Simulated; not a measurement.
Geometry relaxation of LaFeAsO (part 1 of 3)

System: LaFeAsO (C2/m, 8 atoms in the cell).
Method: DFT, PBE, plane waves, PAW, Ueff = 4 eV on Fe d, spin-polarised.

The structure derives from an entry of the Crystallography Open Database.

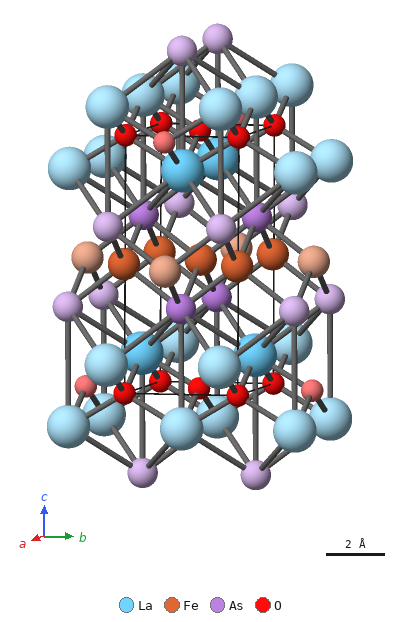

*The starting structure (ball-and-stick view of the cell of the calculation, seen slightly off an axis; neighbours outside the cell are drawn fainter).*

## Results in brief

- outcome: converged
- space group (tolerance 0.01 Å): C2/m (12)
- electrons treated: 96
- free energy: −32311.4105 eV
- Fermi energy: 11.182 eV
- gap on the k-point mesh: none (metallic)
- net moment of the cell: 6.01 μB
- integrated absolute moment: 6.74 μB
- pressure: 0.24 GPa
- final volume: 153.86 Å³
- largest force (length of the vector) at the end: 0.001 eV/Å
- final cell: a = 4.108 Å, b = 4.108 Å, c = 9.120 Å, α = 89.22°, β = 90.79°, γ = 90.58°
- hardware: 2 threads of Arm Neoverse V1, 24 GiB of memory available, shared host
- wall time: 5.6 min (CPU time 11 min)
- peak memory: 0.6 GiB

These settings are looser than, or depart from, a standard set-up, so the numbers are not reference values for this system. The program warns: the cutoff is below the recommended one.

## Input file
```yaml
crystal:
  lattice:
    - [4.1253107707, -0.0226145488, -0.0265844564]
    - [-0.0226151992, 4.1253380821, 0.0264648179]
    - [-0.0568038474, 0.0565438444, 9.0416410977]
  atoms:
    - { symbol: La, position: [0.5040006394, -0.0039891613, 0.1330670668] }
    - { symbol: La, position: [-0.0040266284, 0.5040023528, 0.8669414684] }
    - { symbol: Fe, position: [-0.0150465964, -0.0150165614, 0.4999943071], spin: 3.3 }
    - { symbol: Fe, position: [0.5150729476, 0.514996234, 0.499996712], spin: 3.3 }
    - { symbol: As, position: [0.496223938, 0.0037626113, 0.6686152794] }
    - { symbol: As, position: [0.0038024728, 0.4962309403, 0.331374529] }
    - { symbol: O, position: [4.2243e-05, 6.10705e-05, 3.6846e-06] }
    - { symbol: O, position: [0.4999309838, 0.4999525138, 6.9528e-06] }
basis:
  ecutwfc: 300
  ecutrho_ratio: 4
kpoints:
  mp_grid: { grid: [4, 4, 2] }
hamiltonian:
  xc: pbe
  hubbard: { sites: [{ species: Fe, l: d, u_eff: 4.0 }] }
scf:
  occupations: { method: gaussian, width: 0.05 }
  lower_state_search: "off"
output:
  forces: true
  stress: true
  eigenvalues: true
  populations: true
magnetization:
  spin_polarized: true
relax:
  f_tol: 0.01
  max_steps: 40
  cell: { stress_tol: 0.1, fix: [volume] }
checkpoint:
  read: start.run
  write: ck
  compress: false
  write_wavefunctions: false
  write_every: 100000
```

Launch command:
```bash
dft run input.yaml --threads 2 --pin off --max-ram 5120MiB --backend cpu --events-out ev --progress --plain --runs-dir out
```

## Output
```
Warning: basis.ecutwfc = 300 eV is below the records' recommended 420 eV, and the density's cutoff is lower with it unless basis.ecutrho_ratio is high enough to keep the records' density cutoff: compare with a run at a higher cutoff
Warning: basis.ecutrho_ratio = 4 (ecutrho = 1200 eV) is below the records' recommended 1680 eV
Warning: checkpoint.read: spin seed differs: saved 78267425a44b…, current 912f727fe33e…; the loaded state replaces the seed-built initial guess (but the starting_ns of a DFT+U solve that opens without the state's occupation matrices), so the run may converge into the producing seed's basin, or, where the symmetry group that follows from this deck's starting moments and starting_ns does not hold the saved magnetisation, lose that magnetisation at its first build. Where atoms have moved since the state was saved, this difference can also decide whether moments are moved with them. A self-consistent run of this deck without the state starts from its starting moments and, under a DFT+U term, its starting_ns
La: projections on atomic orbitals take those of the free atom [Kr 4d10] 4f0 5s2 5p6 5d1 6s2, of charge +0.00 (hamiltonian.pseudopotentials.projection_atoms); the dataset's partial waves leave at most 1.9e-5 of an orbital's norm unspanned inside its sphere
Fe: projections on atomic orbitals take those of the free atom [Ne] 3s2 3p6 3d6 4s2, of charge +0.00 (hamiltonian.pseudopotentials.projection_atoms); the dataset's partial waves leave at most 1.1e-6 of an orbital's norm unspanned inside its sphere
As: projections on atomic orbitals take those of the free atom [Ar] 3d10 4s2 4p3, of charge +0.00 (hamiltonian.pseudopotentials.projection_atoms); the dataset's partial waves leave at most 1.7e-6 of an orbital's norm unspanned inside its sphere
O: projections on atomic orbitals take those of the free atom [He] 2s2 2p4, of charge +0.00 (hamiltonian.pseudopotentials.projection_atoms); the dataset's partial waves leave at most 1.9e-8 of an orbital's norm unspanned inside its sphere
Engine: dft, aarch64-unknown-linux-gnu
Pseudopotentials: kind: paw
Pseudopotential: La, paw, valence charge 11, recommended cutoff 420 eV (normal), La.paw
Pseudopotential: Fe, paw, valence charge 16, recommended cutoff 420 eV (normal), Fe.paw
Pseudopotential: As, paw, valence charge 15, recommended cutoff 420 eV (normal), As.paw
Pseudopotential: O, paw, valence charge 6, recommended cutoff 420 eV (normal), O.paw
Functional definition: PBE
  parameter kappa = 0.804
  parameter beta = 0.06672455060314922
  exchange = pbe_x(kappa = kappa, mu = beta*pi^2/3)
  correlation = pbe_c(beta = beta)
Crystal: 8 atoms, lattice volume = 153.856 Å³
Basis set: ecut = 300 eV, 1805 PW (Γ), exchange–correlation on 48×48×108 points (8 copies of the dense FFT grid, shifted against one another)
Bands: 62, of which v1, the nominal top of the filled ones, is band 48 counted from 1 (47 counted from 0)
Symmetry: 1 space group operations
Space group: P1 (ITA 1), of the structure as read, at distance tolerance 5.4e-5 Å
Magnetic group: BNS 1.1 (UNI 1), of the structure as read, at distance tolerance 5.4e-5 Å
k-points: 20 of 32 (time reversal used)
Non-local potential: La, projectors of the file, l = 0: 3, l = 1: 2, l = 2: 2, l = 3: 3
Non-local potential: Fe, projectors of the file, l = 0: 3, l = 1: 2, l = 2: 3, l = 3: 1
Non-local potential: As, projectors of the file, l = 0: 2, l = 1: 2, l = 2: 3, l = 3: 1
Non-local potential: O, projectors of the file, l = 0: 2, l = 1: 2, l = 2: 1
PAW form: soft (Blöchl's): semilocal exchange-correlation on the pseudo side does not see the compensation charge
PAW one-centre angular grid: La, 590 points (default); XC on 64 Gauss nodes
PAW one-centre angular grid: Fe, 590 points (default); XC on 64 Gauss nodes
PAW one-centre angular grid: As, 590 points (default); XC on 64 Gauss nodes
PAW one-centre angular grid: O, 110 points (default); XC on 64 Gauss nodes
Initial density: read from a saved state, or passed on in memory by an earlier SCF of this step, an earlier step, the calling program or the single point that the run made first
Stability of the state it starts from, as read at its close in the collinear treatment: not read negative (Ritz values of 1 − χ₀K, real part plus size of imaginary part, from 0.040 to 0.051, by its mixing steps under no symmetry); its run was given moments
Starting moments: Σ|m| = 6.6 μB on 2 of 8 sites; this step starts from the density that it was given
Initial wavefunctions: pseudopotential atomic-orbital guess
Functional: x = pbe(κ = 0.804, μ = 0.2195149727645171), c = pbe(β = 0.06672455060314922)
iter 1 solved again at ethr=2.31e-6 eV; its pass at ethr=3.10e-3 eV (dr2=2.22e-3 eV) is discarded
SCF iter   1: F=—  HF=-32311.412839 eV  |F-HF|=—  |Δ(HF+E_count)|=         —  Δρ=8.68e-4 (↑8.68e-4 ↓2.44e-4)  dr2=1.48e-3  dr2_m=1.92e-4  M=6.002 μB ∫|m|=6.739 μB  β_m=0.30  ethr=2.31e-6  ⟨swp⟩=2.9  Hψ=14011  notcnv=0
preconditioner: auto → Resta (q_TF=auto, 2.522 Å⁻¹)  ε∞=6.0  [insulator: Δε(μ)=0.096 eV  Ē_g=10.051 eV  σ=0.050 eV  W_gap=0.74  n_scr=38 (ndim 8)  ℏωp=22.4 eV  f_vac=0.000  D(μ)=1.90/eV (n_scr^D=4)  ε∞_Penn≈6.0]
spin=Collinear: Resta preconditioning applied to the charge; magnetization (m = ρ↑ − ρ↓) channel mixes plain (no charge-response kernel on spin).
SCF iter   2: F=—  HF=-32311.412781 eV  |F-HF|=—  |Δ(HF+E_count)|=   5.82e-5  Δρ=4.84e-4 (↑4.84e-4 ↓2.18e-4)  dr2=2.33e-4  dr2_m=1.14e-4  M=6.003 μB ∫|m|=6.744 μB  β_m=0.38  ethr=1.55e-6  ⟨swp⟩=2.0  Hψ=3064  notcnv=0
SCF iter   3: F=—  HF=-32311.412885 eV  |F-HF|=—  |Δ(HF+E_count)|=   1.03e-4  Δρ=3.22e-4 (↑3.22e-4 ↓1.42e-4)  dr2=1.08e-4  dr2_m=5.59e-5  M=6.003 μB ∫|m|=6.746 μB  β_m=0.67  ethr=2.43e-7  ⟨swp⟩=2.0  Hψ=3022  notcnv=0
SCF iter   4: F=—  HF=-32311.412998 eV  |F-HF|=—  |Δ(HF+E_count)|=   1.14e-4  Δρ=8.64e-5 (↑3.48e-5 ↓8.64e-5)  dr2=1.33e-5  dr2_m=2.19e-6  M=6.004 μB ∫|m|=6.750 μB  β_m=0.83  ethr=1.13e-7  ⟨swp⟩=2.0  Hψ=3961  notcnv=0
SCF iter   5: F=—  HF=-32311.413012 eV  |F-HF|=—  |Δ(HF+E_count)|=   1.41e-5  Δρ=4.96e-5 (↑3.96e-5 ↓4.96e-5)  dr2=8.82e-6  dr2_m=4.00e-7  M=6.003 μB ∫|m|=6.751 μB  β_m=0.80  ethr=1.39e-8  ⟨swp⟩=2.0  Hψ=4000  notcnv=0
SCF iter   6: F=—  HF=-32311.413013 eV  |F-HF|=—  |Δ(HF+E_count)|=   7.66e-7  Δρ=2.95e-5 (↑1.81e-5 ↓2.95e-5)  dr2=2.09e-6  dr2_m=1.80e-7  M=6.003 μB ∫|m|=6.751 μB  β_m=0.87  ethr=9.19e-9  ⟨swp⟩=2.0  Hψ=3590  notcnv=0
SCF iter   7: F=—  HF=-32311.413015 eV  |F-HF|=—  |Δ(HF+E_count)|=   1.82e-6  Δρ=3.94e-5 (↑2.19e-5 ↓3.94e-5)  dr2=4.86e-6  dr2_m=1.80e-7  M=6.003 μB ∫|m|=6.751 μB  β_m=0.68  ethr=2.17e-9  ⟨swp⟩=2.0  Hψ=4371  notcnv=0
SCF iter   8: F=—  HF=-32311.413015 eV  |F-HF|=—  |Δ(HF+E_count)|=   2.00e-7  Δρ=1.41e-5 (↑7.54e-6 ↓1.41e-5)  dr2=3.83e-7  dr2_m=5.00e-8  M=6.003 μB ∫|m|=6.751 μB  β_m=0.84  ethr=2.17e-9  ⟨swp⟩=2.0  Hψ=4318  notcnv=0
SCF iter   9: F=—  HF=-32311.413016 eV  |F-HF|=—  |Δ(HF+E_count)|=   8.96e-7  Δρ=1.11e-5 (↑2.57e-6 ↓1.11e-5)  dr2=7.69e-8  dr2_m=4.15e-8  M=6.003 μB ∫|m|=6.751 μB  β_m=0.92  ethr=1.04e-10  ⟨swp⟩=3.1  Hψ=9504  notcnv=0
SCF iter  10: F=—  HF=-32311.413016 eV  |F-HF|=—  |Δ(HF+E_count)|=   4.69e-7  Δρ=1.03e-5 (↑1.23e-6 ↓1.03e-5)  dr2=4.31e-8  dr2_m=3.84e-8  M=6.003 μB ∫|m|=6.751 μB  β_m=0.96  ethr=8.01e-11  ⟨swp⟩=4.2  Hψ=8181  notcnv=0
SCF iter  11: F=—  HF=-32311.413017 eV  |F-HF|=—  |Δ(HF+E_count)|=   1.04e-6  Δρ=9.31e-6 (↑9.66e-7 ↓9.31e-6)  dr2=3.16e-8  dr2_m=3.12e-8  M=6.003 μB ∫|m|=6.751 μB  β_m=0.14  ethr=4.49e-11  ⟨swp⟩=4.7  Hψ=8845  notcnv=0
SCF iter  12: F=—  HF=-32311.413018 eV  |F-HF|=—  |Δ(HF+E_count)|=   8.86e-7  Δρ=7.80e-6 (↑8.50e-7 ↓7.80e-6)  dr2=2.09e-8  dr2_m=2.12e-8  M=6.003 μB ∫|m|=6.751 μB  β_m=0.31  ethr=3.29e-11  ⟨swp⟩=4.7  Hψ=8546  notcnv=0
SCF iter  13: F=-32311.413020 eV  HF=-32311.413020 eV  |F-HF|=4.91e-8  |Δ(HF+E_count)|=   2.01e-6  Δρ=4.63e-6 (↑1.19e-6 ↓4.63e-6)  dr2=7.58e-9  dr2_m=7.94e-9  M=6.003 μB ∫|m|=6.752 μB  ethr=2.18e-11  ⟨swp⟩=6.1  Hψ=10158  notcnv=0
SCF 1 converged in 13 iterations: F = -32311.413020 eV  dr2 = 7.58e-9
  greatest PAW one-centre occupation: 1.006 electrons in one spin orbital (limit 2), on the Fe atom at site 3 (counted from 0), in its partial waves of l = 1
relax step   1: F+E_penalty+E_count = -32311.41302021 eV  Δ(F+E_penalty+E_count) = +0.000e0 eV  max|allowed force component| = 4.614e-2 eV/Å  Δτ_max = 0.0000 Å  P = +0.027 GPa  Ω = 153.856 Å³  fix = [volume]  reactions: volume +0.027 GPa  (13 SCF iters, dr2 threshold 1.00e-7 eV, accepted)
Basis set: ecut = 300 eV, 1803 PW (Γ), exchange–correlation on 48×48×108 points (8 copies of the dense FFT grid, shifted against one another)
Initial density: handed on by an earlier stage of this run
Initial wavefunctions: those handed on with the density
iter 1 solved again at ethr=2.52e-6 eV; its pass at ethr=3.10e-3 eV (dr2=2.42e-3 eV) is discarded
```
